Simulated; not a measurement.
# Quasi-harmonic thermodynamics of K (Im-3m)

Aim: the lattice, expansion, heat capacity and bulk modulus of K as it warms.

Measurements to reproduce:
- heat capacity C_P per formula unit 29.4 J/mol/K near room temperature (given in “High-Throughput Prediction of Finite-Temperature Properties using the Quasi-Harmonic Approximation”, 2016, arXiv:1603.06924)

Program: an electronic-structure code. Level of theory: DFT PBEsol, scalar-relativistic, plane waves, PAW. Results are calculated unless marked as measured.

The database entry behind the starting cell lists a temperature near 5 K, so it need not match the best structure at ambient conditions.

## Step 1: Set-up

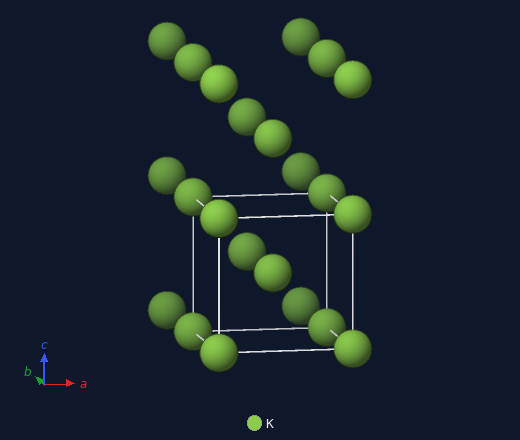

Start, viewed slightly off an axis; potassium green. 1×2×2 cells are drawn. This picture shows the conventional cell, with its axes. Some periodic images of atoms are drawn too.

Structure file:

```cif
data_structure
_symmetry_space_group_name_H-M 'P 1'
_symmetry_Int_Tables_number 1
_cell_length_a 4.5250
_cell_length_b 4.5250
_cell_length_c 4.5250
_cell_angle_alpha 109.471
_cell_angle_beta 109.471
_cell_angle_gamma 109.471
_cell_volume 71.32
loop_
_atom_site_label
_atom_site_type_symbol
_atom_site_fract_x
_atom_site_fract_y
_atom_site_fract_z
_atom_site_occupancy
K1 K 0.00000 0.00000 0.00000 1
```

## Step 2: A first coarse run

Before spending time, one coarse run tells the gap and the pressure of the starting cell.

Input file input.yaml:

```yaml
crystal:
  lattice:
    - [-2.6125, 2.6125, 2.6125]
    - [2.6125, -2.6125, 2.6125]
    - [2.6125, 2.6125, -2.6125]
  atoms:
    - { symbol: K, position: [0.0, 0.0, 0.0] }
kpoints:
  mp_grid: { grid: [6, 6, 6] }
hamiltonian:
  xc: pbesol
scf:
  occupations: { method: gaussian, width: 0.1 }
  lower_state_search: "off"
output:
  forces: true
  stress: true
  eigenvalues: true
```

Launch:

```console
$ dft run input.yaml --threads 4 --pin off --max-ram 16384MiB --backend cpu --events-out ev --progress --plain --runs-dir out
```

Numbers of over 12 decimals in the logs are rounded to 6 here.

What it wrote:

```text
Engine: dft, aarch64-unknown-linux-gnu
Pseudopotentials: kind: paw
Pseudopotential: K, paw, valence charge 9, recommended cutoff 420 eV (normal), K.paw
Functional definition: PBEsol
  exchange = pbesol_x
  correlation = pbesol_c
Crystal: 1 atoms, lattice volume = 71.323 Å³
Basis set: ecut = 420 eV, 1433 PW (Γ), exchange–correlation on 64×64×64 points (8 copies of the dense FFT grid, shifted against one another)
Bands: 9, of which v1, the nominal top of the filled ones, is band 5 counted from 1 (4 counted from 0)
Symmetry: 48 space group operations
Space group: Im-3m (ITA 229), of the structure as read, at distance tolerance 4.1e-5 Å
k-points: 16 of 216
Non-local potential: K, projectors of the file, l = 0: 3, l = 1: 2, l = 2: 2
PAW form: soft (Blöchl's): semilocal exchange-correlation on the pseudo side does not see the compensation charge
PAW frozen core: K, regenerated for the run's functional, and the local potential with it (the file was generated under x = pbe(κ = 0.804, μ = 0.219515), c = pbe(β = 0.066725))
PAW one-centre angular grid: K, 110 points (default); XC on 64 Gauss nodes
Initial density: superposition of atomic densities (neutral atoms: chi_scale 0, normalization atom), corrected by the library's trained network
Initial wavefunctions: pseudopotential atomic-orbital guess
Functional: x = pbesol(κ = 0.804, μ = 0.123457), c = pbesol(β = 0.046)
SCF iter   1: F=—  HF=-1516.013683 eV  |F-HF|=—  |Δ(HF+E_count)|=         —  Δρ=1.26e-3  dr2=6.37e-4  ethr=1.77e-3  ⟨swp⟩=5.1  Hψ=1033  notcnv=0
preconditioner: auto → none  [insulator: Δε(μ)=0.281 eV  Ē_g=4.223 eV  σ=0.100 eV  W_gap=0.56  n_scr=12 (ndim 8)  ℏωp=4.4 eV  f_vac=0.000  D(μ)=2.48/eV (n_scr^D=18)  ε∞_Penn≈2.1]
SCF iter   2: F=—  HF=-1516.013259 eV  |F-HF|=—  |Δ(HF+E_count)|=   4.24e-4  Δρ=4.60e-4  dr2=3.63e-5  ethr=7.08e-6  ⟨swp⟩=2.2  Hψ=342  notcnv=0
SCF iter   3: F=—  HF=-1516.013281 eV  |F-HF|=—  |Δ(HF+E_count)|=   2.17e-5  Δρ=2.18e-4  dr2=7.77e-6  ethr=4.03e-7  ⟨swp⟩=2.1  Hψ=210  notcnv=0
SCF iter   4: F=—  HF=-1516.013290 eV  |F-HF|=—  |Δ(HF+E_count)|=   8.53e-6  Δρ=1.40e-5  dr2=1.01e-7  ethr=8.64e-8  ⟨swp⟩=2.5  Hψ=211  notcnv=0
iter 5 did not close the SCF: its close was put off for the readings that it lacked (scf_convergence_deferred on its scf_iter line)
SCF iter   5: F=-1516.013290 eV  HF=-1516.013290 eV  |F-HF|=1.38e-10  |Δ(HF+E_count)|=   3.06e-8  Δρ=3.02e-7  dr2=4.01e-11  ethr=1.12e-9  ⟨swp⟩=2.0  Hψ=202  notcnv=0
SCF iter   6: F=-1516.013290 eV  HF=-1516.013290 eV  |F-HF|=1.09e-11  |Δ(HF+E_count)|=  1.45e-10  Δρ=1.53e-7  dr2=1.48e-11  ethr=1.00e-12  ⟨swp⟩=2.2  Hψ=527  notcnv=0
SCF 1 converged in 6 iterations: F = -1516.013290 eV  dr2 = 1.48e-11
  greatest PAW one-centre occupation: 0.987 electrons in one spin orbital (limit 2), on the K atom at site 0 (counted from 0), in its partial waves of l = 0
SCF converged after 6 iterations
Free energy (F): -1516.013290 eV
Harris-Foulkes:  -1516.013290 eV  (|F-HF|=1.09e-11)
Internal energy: -1516.000904 eV  (E = F + TS)
E sigma→0 (E₀):  -1516.007097 eV
Entropy (-TS):   -0.012386 eV (-12.386 meV/atom)
Fermi energy:    1.857509 eV
--- Per-component energies (eV) ---
  E_band       = -141.293188
  E_kinetic    = 251.986048
  E_local      = -747.850241  (includes V_loc(G=0)·N_el)
  E_nonlocal   = 13.817021
  E_hartree    = 265.929050
  E_xc         = -131.987204
  E_vxc        = -161.688663  (∫ρ·V_xc dr)
  E_paw        = -761.812323  (= ΣΔE_a)
  E_vpaw       = -29.415349  (= ΣTr[D̂ρ^β])
  E_aug_tail   = -0.000003  (compensation charges beyond the density's cutoff)
  E_ewald      = -406.191138
  E_core_change = 0.107885  (= ΣΔE_core)
  E_smearing   = -0.012386  (= −TS)
  E_closure    = 0.000000  (closes the sum)
  Σ components = -1516.013290   (vs F -1516.013290, Δ=0.00e0)
--- Forces (eV/Å), atoms counted from 1 ---
  atom   1  K     -0.00000000     0.00000000     0.00000000
  max |Σ_I F_I| component: 8.73e-33 eV/Å
--- Stress (GPa, compression-positive) ---
        0.008190      -0.000000       0.000000
       -0.000000       0.008190       0.000000
        0.000000      -0.000000       0.008190
  P = ⅓ Tr σ = 0.0082 GPa (0.082 kbar)
--- Band table (eV; the first three rows and the last of 16) ---
  k-point 0: bands = ["-30.1347", "-13.6451", "-13.6451", "-13.6451", "-0.3642", "6.1542", "6.1542", "6.1542", "7.0815"]
  k-point 1: bands = ["-30.1335", "-13.6646", "-13.6516", "-13.6451", "-0.0140", "5.5227", "5.7718", "6.4350", "6.8332"]
  k-point 2: bands = ["-30.1311", "-13.7028", "-13.6644", "-13.6451", "0.9709", "4.0088", "5.2258", "6.9279", "7.1451"]
  k-point 15: bands = ["-30.1261", "-13.7002", "-13.7002", "-13.7002", "3.4989", "3.4989", "5.3818", "5.3818", "5.3818"]
```

The job ended after 1.1 s (4 threads of Arm Neoverse V1, shared host; peak memory 0.27 GiB; 1.7 s of CPU time).

Numbers from this step:

| Quantity | Value |
| --- | --- |
| pressure | 0.008190 GPa |
| volume per atom | 71.32 Å³/atom |
| gap on the k-mesh | 0 eV |

The start is under 0.0082 GPa at this level and looks like a metal on this mesh.

## Step 3: Finding the static equilibrium

The vibrations must be taken about the equilibrium of this functional, not about the starting cell, so the structure is relaxed.

input.yaml, the sections that differ from step 2:

```yaml
kpoints:
  mp_grid: { grid: [12, 12, 12] }
relax:
  adjacent_minimum: "off"
  f_tol: 0.005
  max_steps: 80
  cell: { stress_tol: 0.05 }
# crystal, hamiltonian, scf, output: as in step 2
```

What it wrote:

```text
[...]
Crystal: 1 atoms, lattice volume = 71.323 Å³
Basis set: ecut = 420 eV, 1433 PW (Γ), exchange–correlation on 64×64×64 points (8 copies of the dense FFT grid, shifted against one another)
Bands: 9, of which v1, the nominal top of the filled ones, is band 5 counted from 1 (4 counted from 0)
Symmetry: 48 space group operations
[...]
k-points: 72 of 1728
[...]
SCF iter   1: F=—  HF=-1516.029461 eV  |F-HF|=—  |Δ(HF+E_count)|=         —  Δρ=1.23e-3  dr2=5.94e-4  ethr=1.77e-3  ⟨swp⟩=5.1  Hψ=4714  notcnv=0
[...]
SCF iter   6: F=-1516.029081 eV  HF=-1516.029081 eV  |F-HF|=3.09e-10  |Δ(HF+E_count)|=   9.67e-9  Δρ=6.45e-7  dr2=3.46e-10  ethr=5.47e-11  ⟨swp⟩=2.2  Hψ=2341  notcnv=0
SCF 1 converged in 6 iterations: F = -1516.029081 eV  dr2 = 3.46e-10
[...]
relax step   1: F+E_penalty+E_count = -1516.02908130 eV  Δ(F+E_penalty+E_count) = +0.000e0 eV  max|allowed force component| = 0.000e0 eV/Å  Δτ_max = 0.0000 Å  P = -0.020 GPa  Ω = 71.323 Å³  (6 SCF iters, dr2 threshold 1.00e-7 eV, accepted)
[...]
iter 1 solved again at ethr=1.73e-7 eV; its pass at ethr=3.10e-3 eV (dr2=1.55e-5 eV) is discarded
SCF iter   1: F=—  HF=-1516.029081 eV  |F-HF|=—  |Δ(HF+E_count)|=         —  Δρ=6.46e-7  dr2=3.39e-10  ethr=1.73e-7  ⟨swp⟩=3.5  Hψ=6765  notcnv=0
eigensolver tolerance schedule: the retry pair's looser diagonalisation over-reported the residual by 45762.52 of it (diagonalisation noise at an unbounded share of the residual, at the tolerance the schedule requests for it); recorded, not acted on — ethr = c·dr2/N_el stays at c = 1.0e-1
[...]
SCF iter   2: F=—  HF=-1516.029081 eV  |F-HF|=—  |Δ(HF+E_count)|=   2.53e-8  Δρ=4.94e-7  dr2=2.00e-10  ethr=3.77e-12  ⟨swp⟩=2.9  Hψ=1094  notcnv=0
[...]
SCF iter   5: F=-1516.029081 eV  HF=-1516.029081 eV  |F-HF|=4.55e-13  |Δ(HF+E_count)|=  5.00e-12  Δρ=1.35e-8  dr2=6.76e-14  ethr=1.00e-12  ⟨swp⟩=4.3  Hψ=1941  notcnv=0
SCF 2 converged in 5 iterations: F = -1516.029081 eV  dr2 = 6.76e-14
relax step   2: F+E_penalty+E_count = -1516.02908130 eV  Δ(F+E_penalty+E_count) = -2.910e-11 eV  max|allowed force component| = 0.000e0 eV/Å  Δτ_max = 0.0000 Å  P = -0.020 GPa  Ω = 71.323 Å³  stress off target by 1.99e-2 GPa  SCF on the basis re-selected at this cell (its energy is not comparable with the rows above)  (5 SCF iters)
basis re-selected at this cell: Δ(F+E_penalty+E_count) = -2.910e-11 eV, ΔP = +0.000 GPa vs the last step (what re-selecting the basis moved, of the pressure what is left beyond the Pulay correction that the steps carried, after the strain that the cell walked since its last selection, with what the two solves' SCF thresholds leave and, on support functions, any second-order correction that the steps lacked; it is no  [...]
SCF converged after 5 iterations
Free energy (F): -1516.029081 eV
[...]
Internal energy: -1516.024218 eV  (E = F + TS)
E sigma→0 (E₀):  -1516.026650 eV
Entropy (-TS):   -0.004863 eV (-4.863 meV/atom)
Fermi energy:    1.823070 eV
[...]
--- Stress (GPa, compression-positive) ---
       -0.019853       0.000000       0.000000
       -0.000000      -0.019853       0.000000
        0.000000       0.000000      -0.019853
  P = ⅓ Tr σ = -0.0199 GPa (-0.199 kbar)
--- Band table (eV; the first three rows and the last of 72) ---
[...]
--- Relaxed structure (1 steps of the walk, 1 accepted, 1 SCFs on fresh bases) ---
  F+E_penalty+E_count = -1516.02908130 eV   max|allowed force component| = 0.000e0 eV/Å   (the final SCF, on the basis selected at the relaxed cell)
  cell:  # Å, volume = 71.3229 Å³
    - [-2.6125, 2.6125, 2.6125]
    - [2.6125, -2.6125, 2.6125]
    - [2.6125, 2.6125, -2.6125]
  atoms:
    - { symbol: K, position: [0.0, 0.0, 0.0] }
```

The job ended after 2.3 s (4 threads; peak memory 0.35 GiB).

Little changed from the start: no atom moved by 0.005 Å and no cell edge by 0.1 %.

This step gave:

| Quantity | Value |
| --- | --- |
| pressure | -0.01985 GPa |

## Step 4: Tight relaxation

The relaxation is repeated with tighter thresholds on force and stress, since phonons are sensitive to what is left; a change of mesh or smearing in the input moves the cell too.

input.yaml, the sections that differ from step 3:

```yaml
scf:
  occupations: { method: methfessel_paxton, width: 0.2 }
  lower_state_search: "off"
output:
  forces: true
  stress: true
  eigenvalues: true
  write_density: true
  write_potential: true
  elf: true
  volumetric_format: npy
relax:
  adjacent_minimum: "off"
  f_tol: 0.001
  max_steps: 60
  cell: { stress_tol: 0.01 }
# crystal, kpoints, hamiltonian: as in step 3
```

What it wrote:

```text
[...]
Crystal: 1 atoms, lattice volume = 71.323 Å³
Basis set: ecut = 420 eV, 1433 PW (Γ), exchange–correlation on 64×64×64 points (8 copies of the dense FFT grid, shifted against one another)
Bands: 9, of which v1, the nominal top of the filled ones, is band 5 counted from 1 (4 counted from 0)
Symmetry: 48 space group operations
[...]
k-points: 72 of 1728
[...]
SCF iter   1: F=—  HF=-1516.027843 eV  |F-HF|=—  |Δ(HF+E_count)|=         —  Δρ=1.23e-3  dr2=5.93e-4  ethr=1.77e-3  ⟨swp⟩=5.0  Hψ=4589  notcnv=0
[...]
SCF iter   5: F=-1516.027431 eV  HF=-1516.027431 eV  |F-HF|=8.84e-9  |Δ(HF+E_count)|=   4.89e-7  S|Δr|=    0.00e0  Δρ=3.21e-6  dr2=5.34e-9  ethr=1.11e-9  ⟨swp⟩=9.3  Hψ=4629  notcnv=0
SCF 1 converged in 5 iterations: F = -1516.027431 eV  dr2 = 5.34e-9
[...]
relax step   1: F+E_penalty+E_count = -1516.02743105 eV  Δ(F+E_penalty+E_count) = +0.000e0 eV  max|allowed force component| = 0.000e0 eV/Å  Δτ_max = 0.0000 Å  P = -0.021 GPa  Ω = 71.323 Å³  (5 SCF iters, dr2 threshold 1.00e-7 eV, accepted)
Crystal: 1 atoms, lattice volume = 71.277 Å³
[...]
SCF iter   3: F=-1516.027437 eV  HF=-1516.027437 eV  |F-HF|=9.19e-11  |Δ(HF+E_count)|=   1.04e-9  S|Δr|=    0.00e0  Δρ=4.68e-7  dr2=9.90e-11  ethr=1.28e-11  ⟨swp⟩=4.1  Hψ=2862  notcnv=0
SCF 2 converged in 3 iterations: F = -1516.027437 eV  dr2 = 9.90e-11
relax step   2: F+E_penalty+E_count = -1516.02743688 eV  Δ(F+E_penalty+E_count) = -5.834e-6 eV  max|allowed force component| = 0.000e0 eV/Å  Δτ_max = 0.0000 Å  P = -0.019 GPa  Ω = 71.277 Å³  energy of the carried Pulay correction = +4.746e-8 eV  (3 SCF iters, dr2 threshold 1.16e-9 eV, accepted)
Crystal: 1 atoms, lattice volume = 70.908 Å³
Basis set: ecut = 420 eV, 1409 PW (Γ), exchange–correlation on 64×64×64 points (8 copies of the dense FFT grid, shifted against one another)
[...]
SCF iter   4: F=-1516.027459 eV  HF=-1516.027459 eV  |F-HF|=5.66e-10  |Δ(HF+E_count)|=   1.44e-9  S|Δr|=    0.00e0  Δρ=1.12e-6  dr2=8.83e-10  ethr=1.02e-11  ⟨swp⟩=5.0  Hψ=2945  notcnv=0
SCF 3 converged in 4 iterations: F = -1516.027459 eV  dr2 = 8.83e-10
relax step   3: F+E_penalty+E_count = -1516.02745938 eV  Δ(F+E_penalty+E_count) = -2.250e-5 eV  max|allowed force component| = 0.000e0 eV/Å  Δτ_max = 0.0000 Å  P = +0.000 GPa  Ω = 70.908 Å³  energy of the carried Pulay correction = +4.321e-7 eV  (4 SCF iters, dr2 threshold 9.16e-10 eV, accepted)
[...]
SCF iter   6: F=-1516.027459 eV  HF=-1516.027459 eV  |F-HF|=0.00e0  |Δ(HF+E_count)|=  4.55e-13  S|Δr|=    0.00e0  Δρ=1.74e-8  dr2=4.01e-14  ethr=1.00e-12  ⟨swp⟩=3.0  Hψ=2136  notcnv=0
SCF 4 converged in 6 iterations: F = -1516.027459 eV  dr2 = 4.01e-14
relax step   4: F+E_penalty+E_count = -1516.02745897 eV  Δ(F+E_penalty+E_count) = +4.079e-7 eV  max|allowed force component| = 0.000e0 eV/Å  Δτ_max = 0.0000 Å  P = -0.000 GPa  Ω = 70.908 Å³  stress off target by 9.47e-6 GPa  SCF on the basis re-selected at this cell (its energy is not comparable with the rows above)  (6 SCF iters)
basis re-selected at this cell: Δ(F+E_penalty+E_count) = +4.079e-7 eV, ΔP = -0.000 GPa vs the last step (what re-selecting the basis moved, of the pressure what is left beyond the Pulay correction that the steps carried, after the strain that the cell walked since its last selection, with what the two solves' SCF thresholds leave and, on support functions, any second-order correction that the steps lacked; it is no measure of the basis error at this ecutwfc). This SCF's stress stands 9.47e-6 GPa from its target on what of the cell is left free (relax.cell.stress_tol is 1.00e-2 GPa) and its largest allowed force component is 0.00e0 eV/Å (relax.f_tol is 1.00e-3 eV/Å): [rest of the remark cut]
SCF converged after 6 iterations
Stability not checked: this state was not tested for a lower state beside it, because cold or Methfessel-Paxton smearing, or corrected tetrahedra, fill the levels in a way that the test cannot read (fill_not_monotonic; see scf.lower_state_search)
Free energy (F): -1516.027459 eV
[...]
Internal energy: -1516.026206 eV  (E = F + TS)
E sigma→0 (E₀):  -1516.027146 eV
Entropy (-TS):   -0.001253 eV (-1.253 meV/atom)
Fermi energy:    1.851188 eV
[...]
--- Stress (GPa, compression-positive) ---
       -0.000009       0.000000       0.000000
        0.000000      -0.000009       0.000000
        0.000000      -0.000000      -0.000009
  P = ⅓ Tr σ = -0.0000 GPa (-0.000 kbar)
--- Band table (eV; the first three rows and the last of 72) ---
[...]
--- Relaxed structure (3 steps of the walk, 3 accepted, 1 SCFs on fresh bases) ---
[...]
cell:  # Å, volume = 70.9084 Å³
    - [-2.607430, 2.607430, 2.607430]
    - [2.607430, -2.607430, 2.607430]
    - [2.607430, 2.607430, -2.607430]
  atoms:
    - { symbol: K, position: [0.0, 0.0, 0.0] }
```

It took 4.1 s on 4 threads; peak memory 0.36 GiB; 14 s of CPU time.

Step by step:

| step | energy less that of the first step (eV) | largest force component (eV/Å) | pressure (GPa) | volume (Å³) |
| --- | --- | --- | --- | --- |
| 1 | 0.0000 | 0.0000 | -0.02 | 71.32 |
| 2 | 0.0000 | 0.0000 | -0.02 | 71.28 |
| 3 | 0.0000 | 0.0000 | 0.00 | 70.91 |
| 4* | 0.0000 | 0.0000 | 0.00 | 70.91 |

Relaxation steps marked * repeat the geometry before them on a plane-wave basis chosen anew for their cell, so energy and pressure can jump there.

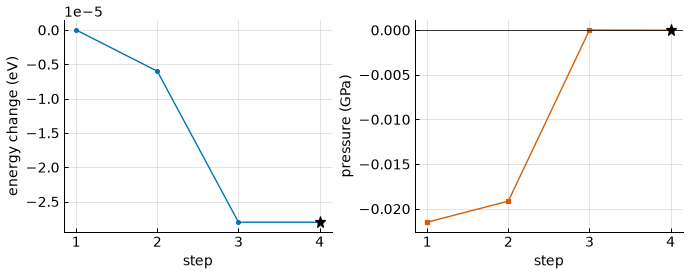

Energy and pressure along the relaxation. Stars mark steps on a basis chosen anew.

| conventional cell, symmetrised | before | after | change |
| --- | --- | --- | --- |
| a (Å) | 5.225 | 5.215 | -0.2 % |
| b (Å) | 5.225 | 5.215 | -0.2 % |
| c (Å) | 5.225 | 5.215 | -0.2 % |
| volume (Å³/atom) | 71.32 | 70.91 | -0.6 % |

The relaxed structure:

```
K
1.0
    -2.60743    2.60743    2.60743
     2.60743   -2.60743    2.60743
     2.60743    2.60743   -2.60743
K
1
Direct
  0.00000 0.00000 0.00000
```

This step gave:

| Property | Result |
| --- | --- |
| pressure | -9.47e-6 GPa |
| volume per atom | 70.91 Å³/atom |

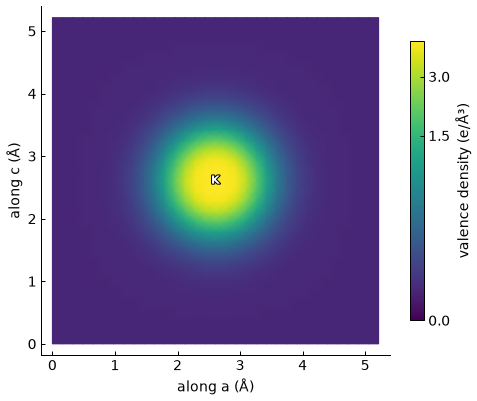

Valence density in the ac plane of the conventional cell at fractional y = 0.000, with atoms of K within 0.2 Å of it. It is the smooth field of the valence electrons, not physical close to the nuclei. The map starts off the cell's origin, so that atoms lie inside it. The colour scale is stretched toward low values.

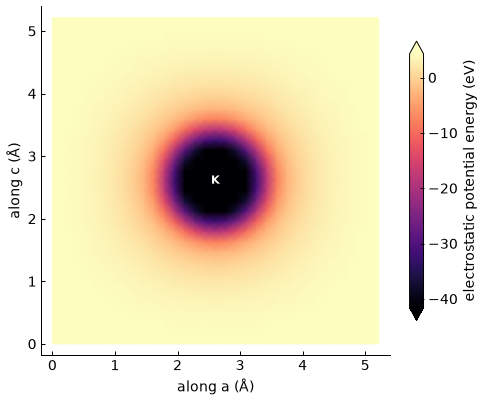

Electrostatic potential energy in the ac plane of the conventional cell at fractional y = 0.000, with atoms of K within 0.2 Å of it. With pseudopotentials it is smooth inside the atoms' cores, unlike the true potential. The map starts off the cell's origin, so that atoms lie inside it.

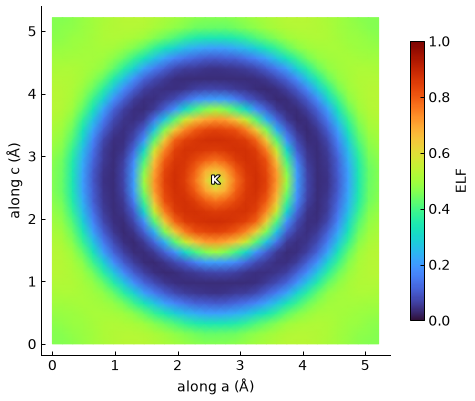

ELF in the ac plane of the conventional cell at fractional y = 0.000, with atoms of K within 0.2 Å of it. It is the smooth field of the valence electrons, not physical close to the nuclei. The map starts off the cell's origin, so that atoms lie inside it.

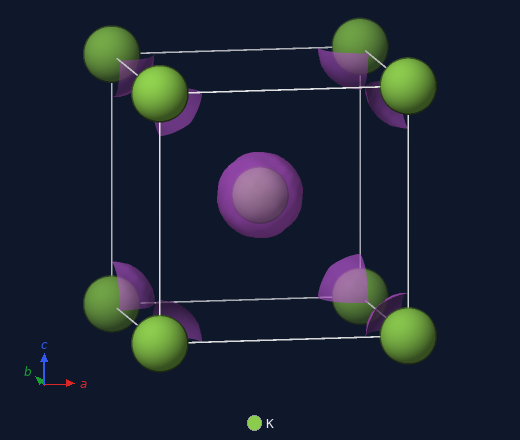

Surface of ELF = 0.8.

The residual pressure is -9.5e-6 GPa, small enough for phonons.

## Step 5: Relaxing at another setting

The functional, the potentials or the cutoff change, so the crystal is relaxed again at the new setting.

input.yaml, the sections that differ from step 4:

```yaml
crystal:
  lattice:
    - [-2.607429736, 2.607429736, 2.607429736]
    - [2.607429736, -2.607429736, 2.607429736]
    - [2.607429736, 2.607429736, -2.607429736]
  atoms:
    - { symbol: K, position: [0.0, 0.0, 0.0] }
output:
  forces: true
  stress: true
  eigenvalues: true
basis:
  ecutwfc: 550.0
# kpoints, hamiltonian, scf, relax: as in step 4
```

What it wrote:

```text
[...]
Crystal: 1 atoms, lattice volume = 70.908 Å³
Basis set: ecut = 550 eV, 2093 PW (Γ), exchange–correlation on 72×72×72 points (8 copies of the dense FFT grid, shifted against one another)
Bands: 9, of which v1, the nominal top of the filled ones, is band 5 counted from 1 (4 counted from 0)
Symmetry: 48 space group operations
[...]
k-points: 72 of 1728
[...]
P = ⅓ Tr σ = -0.0000 GPa (-0.000 kbar)
--- Band table (eV; the first three rows and the last of 72) ---
[...]
--- Relaxed structure (1 steps of the walk, 1 accepted, 1 SCFs on fresh bases) ---
[...]
cell:  # Å, volume = 70.9084 Å³
    - [-2.607429736, 2.607429736, 2.607429736]
    - [2.607429736, -2.607429736, 2.607429736]
    - [2.607429736, 2.607429736, -2.607429736]
  atoms:
    - { symbol: K, position: [0.0, 0.0, 0.0] }
[key lines of the parts left out:]
SCF converged after 5 iterations
Free energy (F): -1516.027476 eV
Fermi energy:    1.851181 eV
```

It took 3.4 s on 4 threads; peak memory 0.4 GiB; 11 s of CPU time.

Little changed from the start: no atom moved by 0.005 Å and no cell edge by 0.1 %.

Numbers from this step:

- pressure: -1.70e-5 GPa

The residual pressure is -1.7e-5 GPa, small enough for phonons.

(Part 1 of 3 ends here.)

[Logs are printed without paths, hosts, clocks, repeated set-up lines and the standing remarks that a program may print on its own settings, such as how far it seeks lower states.]

[Hosts, paths, dates, database ids (printed as entryN), source tags and the programs' standing remarks are cut or masked in the printed files.]

[A step with changed settings may run another functional than the one named; its input shows which.]
